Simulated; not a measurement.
# F2Ga2H4S2: a spread of methods and bases, part 2 of 2

Gaussian basis; the settings change from run to run. Earlier steps stand in the parts before.

### 8 B2PLYP/cc-pVTZ-DK

Contents of in.yaml:

```yaml
crystal:
  periodic: [false, false, false]
  atoms:
    - {symbol: F, position_ang: [-2.024234, 0.274566, -1.599650]}
    - {symbol: Ga, position_ang: [-0.413667, 0.928067, -1.288495]}
    - {symbol: S, position_ang: [0.922010, -1.041986, -1.129642]}
    - {symbol: Ga, position_ang: [1.037703, -0.492868, 1.188718]}
    - {symbol: F, position_ang: [0.043418, -1.749691, 1.930078]}
    - {symbol: S, position_ang: [-0.470948, 1.350272, 1.058341]}
    - {symbol: H, position_ang: [0.232588, 2.064421, -2.119613]}
    - {symbol: H, position_ang: [-0.166503, -1.810103, -0.932537]}
    - {symbol: H, position_ang: [2.457547, -0.113793, 1.678676]}
    - {symbol: H, position_ang: [-1.534814, 0.539916, 1.217026]}
basis:
  gaussian: {orbitals: cc-pVTZ-DK}
hamiltonian: {xc: {name: B2PLYP}}
output: {forces: true}
```

The run is started by

```console
$ dft run in.yaml --threads 4 --pin off --events-out ev --progress --plain --max-ram 11315MiB
```

What it wrote:

```text
Functional definition: B2PLYP
  name "B2PLYP"
  cite "Grimme, J. Chem. Phys. 124, 034108 (2006) doi:10.1063/1.2148954"
  cite "Becke, Phys. Rev. A 38, 3098 (1988) doi:10.1103/PhysRevA.38.3098"
  cite "Lee, Yang & Parr, Phys. Rev. B 37, 785 (1988) doi:10.1103/PhysRevB.37.785"
  parameter a = 0.53
  parameter c = 0.27
  exchange = (1 - a)*b88_x + a*exact_x
  correlation = (1 - c)*lyp_c + c*(mp2_os + mp2_ss)
1640 factors; integrals over basis functions are off by at most 1.1e-3 eV
mean field evaluation 1: about -132986.1286 eV, gradient 5.4e1 eV
mean field evaluation 2: about -132986.2532 eV, gradient 5.4e1 eV
mean field evaluation 4: about -132990.8405 eV, gradient 3.6e0 eV
mean field evaluation 8: about -132990.8773 eV, gradient 2.8e-1 eV
mean field evaluation 16: about -132990.8775 eV, gradient 3.1e-5 eV
mean field -132990.87748065 eV, -4887.3246029596 hartree, gradient 6.0e-6 eV, S^2 0.000000; 0 other end points of the search recorded, 0 dependent functions left out
30 core orbitals not correlated: weight in the atoms' cores, before any rotation towards them, 1.000 or more for the frozen orbitals, at most 0.000 for the correlated occupied ones
reference -132990.87767043 eV, -4887.3246099337 hartree; 28, 28 occupied and 212, 212 virtual orbitals, 1640 factors
second order -40.29341986 eV of doubles, -0.00000000 eV of singles
the calculation of the forces begins
Total energy: -133001.75689379 eV, -4887.7244140181 hartree
Relativity: scalar
Atom 0 at    -2.024234     0.274566    -1.599650 Å, force    -0.020078     0.006193    -0.019437 eV/Å
Atom 1 at    -0.413667     0.928067    -1.288495 Å, force     0.069898     0.219015    -0.196254 eV/Å
Atom 2 at     0.922010    -1.041986    -1.129642 Å, force     0.000284    -0.067325    -0.038857 eV/Å
Atom 3 at     1.037703    -0.492868     1.188718 Å, force     0.266120     0.027183     0.140211 eV/Å
Atom 4 at     0.043418    -1.749691     1.930078 Å, force     0.004433    -0.017702     0.022045 eV/Å
Atom 5 at    -0.470948     1.350272     1.058341 Å, force    -0.054789     0.027937     0.048712 eV/Å
Atom 6 at     0.232588     2.064421    -2.119613 Å, force    -0.103742    -0.176253     0.126697 eV/Å
Atom 7 at    -0.166503    -1.810103    -0.932537 Å, force     0.036537     0.009460    -0.015920 eV/Å
Atom 8 at     2.457547    -0.113793     1.678676 Å, force    -0.220718    -0.061961    -0.073309 eV/Å
Atom 9 at    -1.534814     0.539916     1.217026 Å, force     0.022057     0.033453     0.006111 eV/Å
Dipole moment:     0.363973     0.266901    -0.060026 e Å
```

Run time: 26 s. Hardware: 4 threads of Arm Neoverse V2, shared host; peak memory 1.1 GiB.

Largest force 0.302 eV/Å, dipole 2.19 D.

### 9 revPBE/def2-mTZVP

Set apart from the defaults: charge -1, multiplicity 2, restricted open-shell orbitals, atoms shaken by 0.03 Å, D4 dispersion, relativity set to none.

Contents of in.yaml:

```yaml
crystal:
  periodic: [false, false, false]
  atoms:
    - {symbol: F, position_ang: [-2.029511, 0.296596, -1.619128]}
    - {symbol: Ga, position_ang: [-0.396626, 0.930108, -1.338986]}
    - {symbol: S, position_ang: [0.914613, -1.047914, -1.124318]}
    - {symbol: Ga, position_ang: [1.012461, -0.550754, 1.165524]}
    - {symbol: F, position_ang: [0.051696, -1.712326, 1.902915]}
    - {symbol: S, position_ang: [-0.451951, 1.280207, 1.083290]}
    - {symbol: H, position_ang: [0.233454, 2.080905, -2.144433]}
    - {symbol: H, position_ang: [-0.132361, -1.779383, -0.898120]}
    - {symbol: H, position_ang: [2.459123, -0.139147, 1.687983]}
    - {symbol: H, position_ang: [-1.521217, 0.547294, 1.181098]}
basis:
  gaussian: {orbitals: def2-mTZVP}
total_charge: -1
magnetization: {spin_polarized: false, initial_magnetization: 1}
hamiltonian: {xc: {name: revPBE}, dispersion: d4, pseudopotentials: {relativity: none}}
output: {forces: true}
```

Launched as before.

What it wrote:

```text
Functional definition: revPBE
  name "revPBE"
  cite "Zhang & Yang, Phys. Rev. Lett. 80, 890 (1998) doi:10.1103/PhysRevLett.80.890"
  cite "Perdew, Burke & Ernzerhof, Phys. Rev. Lett. 77, 3865 (1996) doi:10.1103/PhysRevLett.77.3865"
  parameter kappa = 1.245
  parameter beta = 0.06672455060314922
  exchange = pbe_x(kappa = kappa, mu = beta*pi^2/3)
  correlation = pbe_c(beta = beta)
1664 factors; their error is unknown
mean field evaluation 1: about -131914.9590 eV, gradient 5.3e1 eV
mean field evaluation 2: about -131906.9108 eV, gradient 9.8e1 eV
mean field evaluation 4: about -131918.5435 eV, gradient 7.6e0 eV
mean field evaluation 8: about -131918.7013 eV, gradient 3.4e-1 eV
mean field evaluation 16: about -131918.6467 eV, gradient 5.7e-3 eV
mean field evaluation 32: about -131918.6467 eV, gradient 5.6e-6 eV
mean field evaluation 64: about -131918.4030 eV, gradient 1.0e-1 eV
mean field evaluation 96: about -131917.4756 eV, gradient 3.5e0 eV
mean field -131918.64674711 eV, -4847.9208502859 hartree, gradient 5.6e-6 eV, S^2 0.750000; 12 other end points of the search recorded, 0 dependent functions left out
the calculation of the forces begins
reference -131918.64681441 eV, -4847.9208527592 hartree; 59, 58 occupied and 107, 108 virtual orbitals, 1664 factors
Total energy: -131919.63126377 eV, -4847.9570306059 hartree
Atom 0 at    -2.029511     0.296596    -1.619128 Å, force    -2.264014    -0.665426    -0.345984 eV/Å
Atom 1 at    -0.396626     0.930108    -1.338986 Å, force     0.960354     0.070846     0.390396 eV/Å
Atom 2 at     0.914613    -1.047914    -1.124318 Å, force     2.477241     1.120376    -0.400510 eV/Å
Atom 3 at     1.012461    -0.550754     1.165524 Å, force     3.291515     2.796587    -1.581752 eV/Å
Atom 4 at     0.051696    -1.712326     1.902915 Å, force    -2.700650    -3.185827     2.116400 eV/Å
Atom 5 at    -0.451951     1.280207     1.083290 Å, force     1.913711     1.740577    -0.234929 eV/Å
Atom 6 at     0.233454     2.080905    -2.144433 Å, force     0.643200     0.742703    -0.216861 eV/Å
Atom 7 at    -0.132361    -1.779383    -0.898120 Å, force    -2.064126    -1.397535     0.143498 eV/Å
Atom 8 at     2.459123    -0.139147     1.687983 Å, force    -0.085740     0.069638    -0.100027 eV/Å
Atom 9 at    -1.521217     0.547294     1.181098 Å, force    -2.171491    -1.291939     0.229770 eV/Å
Dipole moment:     0.059472     0.037357     0.030034 e Å
```

Wall time 14 s (4 threads of Arm Neoverse V2, shared host).

Largest force 4.682 eV/Å.

### 10 wB97M-V/def2-SVPD

This run has atoms shaken by 0.15 Å, high accuracy.

Contents of in.yaml:

```yaml
crystal:
  periodic: [false, false, false]
  atoms:
    - {symbol: F, position_ang: [-2.020191, 0.266384, -1.582232]}
    - {symbol: Ga, position_ang: [-0.281392, 0.928345, -1.163762]}
    - {symbol: S, position_ang: [0.840247, -0.862092, -1.132863]}
    - {symbol: Ga, position_ang: [0.982979, -0.582167, 1.061213]}
    - {symbol: F, position_ang: [-0.112441, -1.795409, 2.011072]}
    - {symbol: S, position_ang: [-0.399171, 1.252528, 1.010786]}
    - {symbol: H, position_ang: [0.122808, 2.296137, -2.130612]}
    - {symbol: H, position_ang: [0.160750, -1.682604, -0.864441]}
    - {symbol: H, position_ang: [2.440917, -0.376952, 1.622874]}
    - {symbol: H, position_ang: [-1.631779, 0.502429, 1.165352]}
basis:
  gaussian: {orbitals: def2-SVPD}
hamiltonian: {xc: {name: wB97M-V}}
accuracy: high
```

The command is unchanged.

What it wrote:

```text
Functional definition: wB97M-V
  name "wB97M-V"
  cite "Mardirossian & Head-Gordon, J. Chem. Phys. 144, 214110 (2016) doi:10.1063/1.4952647"
  cite "Becke, J. Chem. Phys. 107, 8554 (1997) doi:10.1063/1.475007"
  cite "Vydrov & Van Voorhis, J. Chem. Phys. 133, 244103 (2010) doi:10.1063/1.3521275"
  # Of w^i u^j: cxij and so on, Table III.
  parameter omega = 0.3/bohr
  parameter cx = 0.15
  parameter cx01 = 1.007
  parameter cx10 = 0.259
  parameter css00 = 0.443
  parameter css04 = -1.437
  parameter css10 = -4.535
  parameter css20 = -3.390
  parameter css43 = 4.278
  parameter cos00 = 1.000
  parameter cos10 = 1.358
  parameter cos20 = 2.924
  parameter cos21 = -8.812
  parameter cos60 = -1.390
  parameter cos61 = 9.142
  parameter b = 6.0
  parameter c = 0.01
  gx(w, u) = 1 - cx + cx01*u + cx10*w
  gss(w, u) = css00 + css04*u^4 + css10*w + css20*w^2 + css43*w^4*u^3
  gos(w, u) = cos00 + cos10*w + (cos20 + cos21*u)*w^2 + (cos60 + cos61*u)*w^6
  exchange = spin_sum(e_x_unif_sr(omega)*gx(b97_w, b97_u_x)) + cx*exact_x_sr(omega) + exact_x_lr(omega)
  correlation = spin_sum(e_c_pw_mod_same_spin*gss(b97_w, b97_u_same))
      + integral(e_c_pw_mod_opposite_spin*gos(b97_w_opposite, b97_u_opposite)) + vv10(b, c)
4048 factors; integrals over basis functions are off by at most 4.4e-9 eV
768 factors; integrals over basis functions are off by at most 2.0e-9 eV
mean field evaluation 1: about -131890.0242 eV, gradient 6.0e1 eV
mean field evaluation 2: about -131885.2342 eV, gradient 8.8e1 eV
mean field evaluation 4: about -131896.3162 eV, gradient 3.1e0 eV
mean field evaluation 8: about -131896.4184 eV, gradient 2.5e-1 eV
mean field evaluation 16: about -131896.4186 eV, gradient 3.1e-4 eV
mean field -131896.41860921 eV, -4847.1039812850 hartree, gradient 3.7e-8 eV, S^2 0.000000; 0 other end points of the search recorded, 0 dependent functions left out
reference -131896.41861642 eV, -4847.1039815497 hartree; 58, 58 occupied and 150, 150 virtual orbitals, 4048 factors
Total energy: -131896.41861642 eV, -4847.1039815497 hartree
```

It took 81 s on 4 threads of Arm Neoverse V2, shared host; peak memory 2.5 GiB.

### 11 All runs side by side

| level | charge | multiplicity | geometry | functions | energy (eV) | time |
| --- | --- | --- | --- | --- | --- | --- |
| PBE0-DH/aug-cc-pVTZ | 0 | 3 | relaxed | 402 | -131896.278 | 7.9 min |
| BLYP/cc-pVTZ-DK | 0 | 1 | shaken | 270 | -133033.419 | 5.5 s |
| r2SCAN50/def2-mTZVPP | 1 | 2 | relaxed | 194 | -131914.456 | 20 s |
| B97/def2-SVP | 1 | 2 | shaken | 148 | -131885.451 | 74 s |
| HF/6-31G | -1 | 2 | relaxed | 110 | -131759.792 | 11 s |
| LC-wPBE/aug-cc-pVTZ | 0 | 1 | relaxed | 402 | -131913.804 | 13 s |
| B2PLYP/cc-pVTZ-DK | 0 | 1 | relaxed | 270 | -133001.757 | 26 s |
| revPBE/def2-mTZVP | -1 | 2 | shaken | 166 | -131919.631 | 14 s |
| wB97M-V/def2-SVPD | 0 | 1 | shaken | 208 | -131896.419 | 81 s |

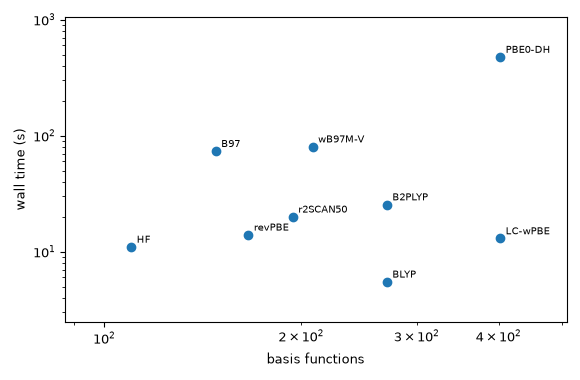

Wall time against the number of basis functions (shared host).

### 12 Summary of results

The summary covers parts 1 to 2.

```
                                         quantity                         value
                                             runs                             9
                                         quickest        BLYP/cc-pVTZ-DK, 5.5 s
                                          slowest  PBE0-DH/aug-cc-pVTZ, 7.9 min
spread of total energies, same state and geometry                     1088.0 eV
                  dipole, same state and geometry                2.19 to 2.24 D
```

Run time spans a factor of 86, from BLYP/cc-pVTZ-DK to PBE0-DH/aug-cc-pVTZ. The jobs differ in tasks and options as well as level. Total energies at one charge and spin differ by 1088 eV between levels, so only differences within one level mean anything. Some of these runs are scalar-relativistic and others not, which shifts the totals of all-electron atoms past neon by several eV an atom and more; core potentials, where a basis has them, take the core out of the total altogether. At the PBE0-D4/def2-TZVP geometry and in the same state, the sound runs without point charges leave forces up to 0.37 eV/Å (LC-wPBE/aug-cc-pVTZ), against 16.7 eV/Å where the atoms were moved.
